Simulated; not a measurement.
Single-point calculation of MoTe₂

MoTe₂ (6 atoms in the cell), computed with DFT, PBE, plane waves, PAW, no spin polarisation.

The structure derives from a Materials Project entry. The geometry comes from this level: r2scan-rvv10 (a point of a series of volumes). It belongs to a series of runs on one base structure; here: volume -4%. Figures and captions count atoms from 1; the log counts them from 0 in places.

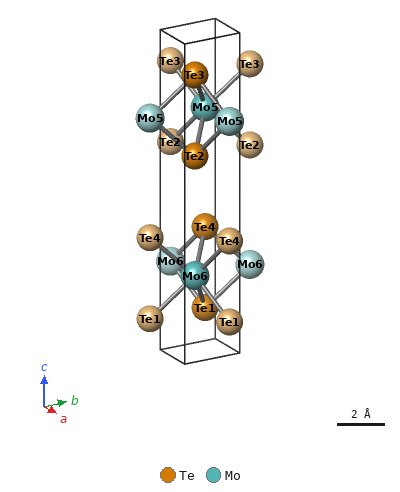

**Figure 1.** The structure as given in the input (ball-and-stick view of the cell of the calculation, seen slightly off an axis; neighbours outside the cell are drawn fainter; atoms are numbered from 1 in the order of the input). An atom can appear more than once, as a periodic image.

**Input file**
```yaml
crystal:
  lattice:
    - [3.4942587119, 0.0, 0.0]
    - [-1.7471293559, 3.0261168119, 0.0]
    - [0.0, 0.0, 13.9846799111]
  atoms:
    - { symbol: Te, position: [0.3333333333, 0.6666666667, 0.1233989677] }
    - { symbol: Te, position: [0.6666666667, 0.3333333333, 0.6234238173] }
    - { symbol: Te, position: [0.6666666667, 0.3333333333, 0.8766010323] }
    - { symbol: Te, position: [0.3333333333, 0.6666666667, 0.3765761827] }
    - { symbol: Mo, position: [0.3333333333, 0.6666666667, 0.7500123839] }
    - { symbol: Mo, position: [0.6666666667, 0.3333333333, 0.2499876161] }
kpoints:
  mp_grid: { grid: [6, 6, 1] }
hamiltonian:
  xc: pbe
scf:
  occupations: { method: fermi_dirac, width: 0.02 }
  n_extra_bands: 5
output:
  forces: true
  stress: true
  eigenvalues: true
basis:
  ecutwfc: 260
```

Machine: 2 threads of Intel Xeon @ 2.90GHz (Ice Lake), 192 GiB of memory available, shared host.

Launched with:
```bash
dft run input.yaml --threads 2 --pin off --max-ram 3686MiB --backend cpu --events-out ev --progress --plain --runs-dir out
```

**What the program printed**
```
Warning: basis.ecutwfc = 260 eV is below the records' recommended 420 eV, and the density's cutoff is lower with it unless basis.ecutrho_ratio is high enough to keep the records' density cutoff: compare with a run at a higher cutoff
scf.n_extra_bands = 5 over 46 filled bands (N_el = 92.0): the run solves 51 bands
Engine: dft, x86_64-unknown-linux-gnu
Pseudopotentials: kind: paw
Pseudopotential: Te, paw, valence charge 16, recommended cutoff 420 eV (normal), Te.paw
Pseudopotential: Mo, paw, valence charge 14, recommended cutoff 420 eV (normal), Mo.paw
Functional definition: PBE
  parameter kappa = 0.804
  parameter beta = 0.06672455060314922
  exchange = pbe_x(kappa = kappa, mu = beta*pi^2/3)
  correlation = pbe_c(beta = beta)
Crystal: 6 atoms, lattice volume = 147.874 Å³
Basis set: ecut = 260 eV, 1399 PW (Γ), exchange–correlation on 40×40×150 points (8 copies of the dense FFT grid, shifted against one another)
Bands: 51, of which v1, the nominal top of the filled ones, is band 46 counted from 1 (45 counted from 0)
Symmetry: 12 space group operations
Space group: P-3m1 (ITA 164), of the structure as read, at distance tolerance 5.3e-5 Å
k-points: 7 of 36
Non-local potential: Te, projectors of the file, l = 0: 2, l = 1: 2, l = 2: 2, l = 3: 2
Non-local potential: Mo, projectors of the file, l = 0: 3, l = 1: 2, l = 2: 2, l = 3: 1
PAW form: soft (Blöchl's): semilocal exchange-correlation on the pseudo side does not see the compensation charge
PAW one-centre angular grid: Te, 590 points (default); XC on 64 Gauss nodes
PAW one-centre angular grid: Mo, 590 points (default); XC on 64 Gauss nodes
Initial density: superposition of atomic densities (neutral atoms: chi_scale 0, normalization atom), corrected by the library's trained network
Initial wavefunctions: pseudopotential atomic-orbital guess
Functional: x = pbe(κ = 0.804, μ = 0.2195149727645171), c = pbe(β = 0.06672455060314922)
SCF iter   1: F=—  HF=-37830.430702 eV  |F-HF|=—  |Δ(HF+E_count)|=         —  Δρ=1.11e-2  dr2=7.63e-2  ethr=1.77e-3  ⟨swp⟩=6.7  Hψ=1286  notcnv=0
preconditioner: auto → Resta (q_TF=auto, 2.521 Å⁻¹)  ε∞=9.2  [insulator: Δε(μ)=0.873 eV  Ē_g=6.411 eV  σ=0.020 eV  W_gap=1.00  n_scr=52 (ndim 8)  ℏωp=18.3 eV  f_vac=0.024  D(μ)=0.00/eV (n_scr^D=0)  ε∞_Penn≈9.2]
SCF iter   2: F=—  HF=-37830.389181 eV  |F-HF|=—  |Δ(HF+E_count)|=   4.15e-2  Δρ=5.09e-3  dr2=1.26e-2  ethr=8.29e-5  ⟨swp⟩=2.0  Hψ=773  notcnv=0  defer=4
SCF iter   3: F=—  HF=-37830.389984 eV  |F-HF|=—  |Δ(HF+E_count)|=   8.03e-4  Δρ=1.65e-3  dr2=5.13e-3  ethr=1.37e-5  ⟨swp⟩=2.0  Hψ=706  notcnv=0  defer=4
SCF iter   4: F=—  HF=-37830.389916 eV  |F-HF|=—  |Δ(HF+E_count)|=   6.85e-5  Δρ=7.18e-4  dr2=6.45e-4  ethr=5.58e-6  ⟨swp⟩=2.0  Hψ=459  notcnv=0  defer=4
SCF iter   5: F=—  HF=-37830.390081 eV  |F-HF|=—  |Δ(HF+E_count)|=   1.65e-4  Δρ=1.29e-4  dr2=3.26e-5  ethr=7.01e-7  ⟨swp⟩=2.0  Hψ=453  notcnv=0  defer=4
SCF iter   6: F=—  HF=-37830.390132 eV  |F-HF|=—  |Δ(HF+E_count)|=   5.11e-5  Δρ=2.95e-5  dr2=3.45e-6  ethr=3.54e-8  ⟨swp⟩=2.0  Hψ=478  notcnv=0  defer=4
SCF iter   7: F=-37830.390133 eV  HF=-37830.390133 eV  |F-HF|=4.80e-10  |Δ(HF+E_count)|=   9.28e-7  Δρ=5.98e-6  dr2=9.51e-8  ethr=1.09e-10  ⟨swp⟩=5.6  Hψ=1432  notcnv=0
SCF 1 converged in 7 iterations: F = -37830.390133 eV  dr2 = 9.51e-8
  greatest PAW one-centre occupation: 1.005 electrons in one spin orbital (limit 2), on the Te atom at site 3 (counted from 0), in its partial waves of l = 2
```

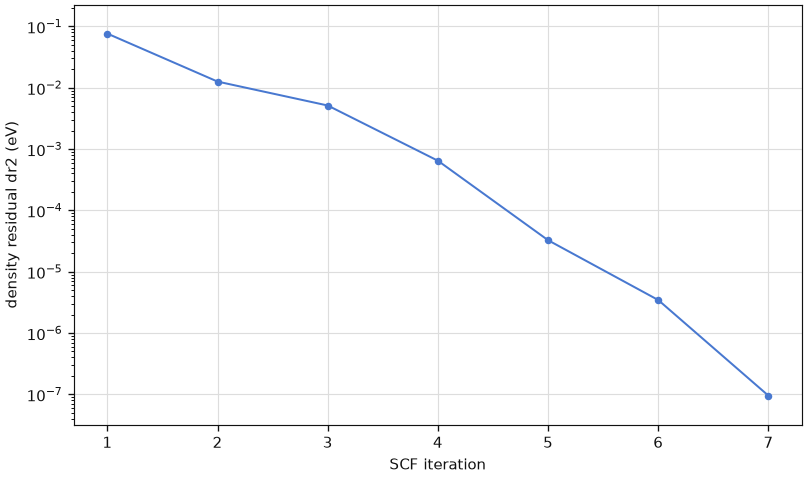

**Figure 2.** Convergence of the self-consistent field: density residual dr2 against the SCF iteration. The residual falls at every step.

```
SCF converged after 7 iterations
Free energy (F): -37830.390133 eV
Harris-Foulkes:  -37830.390133 eV  (|F-HF|=4.80e-10)
Internal energy: -37830.390133 eV  (E = F + TS)
E sigma→0 (E₀):  -37830.390133 eV
Fermi energy:    13.127021 eV
--- Per-component energies (eV) ---
  E_band       = -1139.738368
  E_kinetic    = 1632.010735
  E_local      = -7555.165536  (includes V_loc(G=0)·N_el)
  E_nonlocal   = -960.053856
  E_hartree    = 4222.387817
  E_xc         = -870.945915
  E_vxc        = -883.531979  (∫ρ·V_xc dr)
  E_paw        = -25053.513426  (= ΣΔE_a)
  E_vpaw       = -1817.754287  (= ΣTr[D̂ρ^β])
  E_aug_tail   = -0.014564  (compensation charges beyond the density's cutoff)
  E_ewald      = -9245.095388
  E_smearing   = -0.000000  (= −TS)
  E_closure    = 0.000000  (closes the sum)
  Σ components = -37830.390133   (vs F -37830.390133, Δ=0.00e0)
--- Forces (eV/Å), atoms counted from 1 ---
  atom   1  Te     0.00000000    -0.00000000    -0.84529167
  atom   2  Te     0.00000000    -0.00000000    -0.84551981
  atom   3  Te    -0.00000000     0.00000000     0.84529167
  atom   4  Te    -0.00000000     0.00000000     0.84551981
  atom   5  Mo    -0.00000000    -0.00000000    -0.00004329
  atom   6  Mo     0.00000000     0.00000000     0.00004329
  max |Σ_I F_I| component: 6.94e-18 eV/Å
--- Stress (GPa, compression-positive) ---
        6.051799       0.000000      -0.000000
        0.000000       6.051799       0.000000
       -0.000000       0.000000       8.907074
  P = ⅓ Tr σ = 7.0036 GPa (70.036 kbar)
--- Band table (eV; the first three rows and the last of 7) ---
  k-point 0: bands = ["-48.2744", "-48.2743", "-24.3041", "-24.3041", "-24.2944", "-24.2944", "-24.2908", "-24.2908", "-24.2886", "-24.2886", "-24.2336", "-24.2336", "-24.2242", "-24.2242", "-24.2185", "-24.2156", "-24.2156", "-24.2075", "-24.2075", "-24.1960", "-24.1959", "-24.1621", "-22.3815", "-22.3685", "-22.2209", "-22.2209", "-22.2160", "-22.2160", "-0.5019", "-0.2255", "0.4503", "0.8972", "6.7219", "7.9229", "9.6531", "10.7393", "10.7393", "10.7510", "10.7510", "11.5678", "11.5678", "11.6197", "11.6197", "11.6223", "12.3138", "12.7091", "15.7203", "15.7203", "15.8332", "15.8332", "15.9960"]
  k-point 1: bands = ["-48.2719", "-48.2718", "-24.3185", "-24.3087", "-24.3048", "-24.3041", "-24.3005", "-24.2958", "-24.2938", "-24.2902", "-24.2406", "-24.2355", "-24.2330", "-24.2327", "-24.2301", "-24.2265", "-24.2238", "-24.2223", "-24.2191", "-24.2108", "-24.1984", "-24.1689", "-22.3623", "-22.3545", "-22.2625", "-22.2615", "-22.2328", "-22.2281", "-0.1057", "0.1638", "0.7336", "1.1468", "7.1417", "8.3094", "9.3845", "9.9106", "9.9800", "10.5015", "11.0497", "11.0802", "11.0994", "11.1567", "11.4446", "11.6679", "12.2519", "12.4407", "14.5815", "14.8460", "14.8795", "15.0965", "15.2080"]
  k-point 2: bands = ["-48.2667", "-48.2667", "-24.3147", "-24.3085", "-24.3009", "-24.2959", "-24.2864", "-24.2755", "-24.2721", "-24.2629", "-24.2441", "-24.2402", "-24.2327", "-24.2321", "-24.2288", "-24.2250", "-24.2224", "-24.2185", "-24.2071", "-24.2041", "-24.1880", "-24.1712", "-22.3383", "-22.3351", "-22.3209", "-22.3161", "-22.2422", "-22.2405", "0.9149", "1.1425", "1.4583", "1.7544", "7.6476", "8.0142", "8.4766", "8.5513", "8.7719", "9.2944", "10.3740", "10.4499", "10.7458", "11.3507", "11.4080", "11.5636", "11.7397", "11.8632", "13.8607", "14.2539", "14.4560", "14.4688", "14.9802"]
  k-point 6: bands = ["-48.2628", "-48.2628", "-24.2879", "-24.2879", "-24.2735", "-24.2672", "-24.2671", "-24.2641", "-24.2641", "-24.2525", "-24.2486", "-24.2481", "-24.2262", "-24.2262", "-24.2207", "-24.2207", "-24.2182", "-24.1983", "-24.1896", "-24.1896", "-24.1657", "-24.1657", "-22.3435", "-22.3435", "-22.2946", "-22.2938", "-22.2863", "-22.2863", "2.0691", "2.0691", "2.2995", "2.2995", "7.6777", "7.8863", "7.9298", "7.9298", "8.3895", "8.6779", "9.3385", "9.3385", "9.4980", "9.4980", "10.8539", "10.8539", "12.3643", "12.5937", "13.6483", "13.6483", "13.9819", "14.9404", "15.1109"]
```

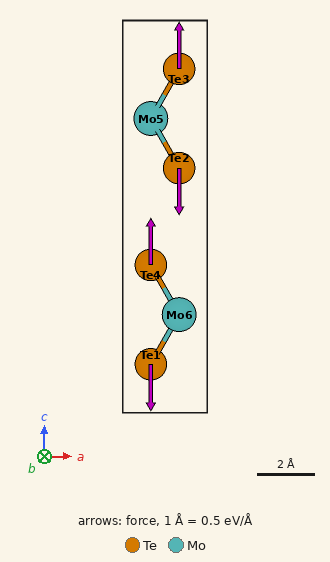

**Figure 3.** Forces on the atoms as pink arrows (ball-and-stick view of the cell of the calculation, along the b axis; atoms are numbered from 1 in the order of the input). The largest act on all 4 Te atoms (0.85 eV/Å). The geometry is not a stationary point of this energy.

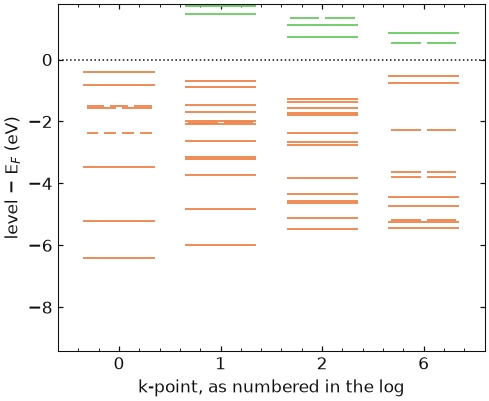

**Figure 4.** Kohn–Sham levels near the Fermi level (dotted) at the few k-points that the log prints; levels within 0.02 eV of each other stand side by side. Among these points the highest filled and lowest empty levels are 0.94 eV apart; the gap on the full mesh, 0.87 eV, has an edge at a point that isn't printed.

**Key numbers**

| quantity | value |
| --- | --- |
| outcome | converged |
| space group (tolerance 0.01 Å) | P6₃/mmc (194) |
| electrons treated | 92 |
| free energy | −37830.3901 eV |
| Fermi energy | 13.127 eV |
| gap on the k-point mesh | 0.87 eV |
| pressure | 7.00 GPa |
| largest force (length of the vector) | 0.846 eV/Å |
| wall time | 1.2 s (CPU time 2.1 s) |
| peak memory | 0.41 GiB |

**Notes**

Warnings of the run: the cutoff is below the recommended one.
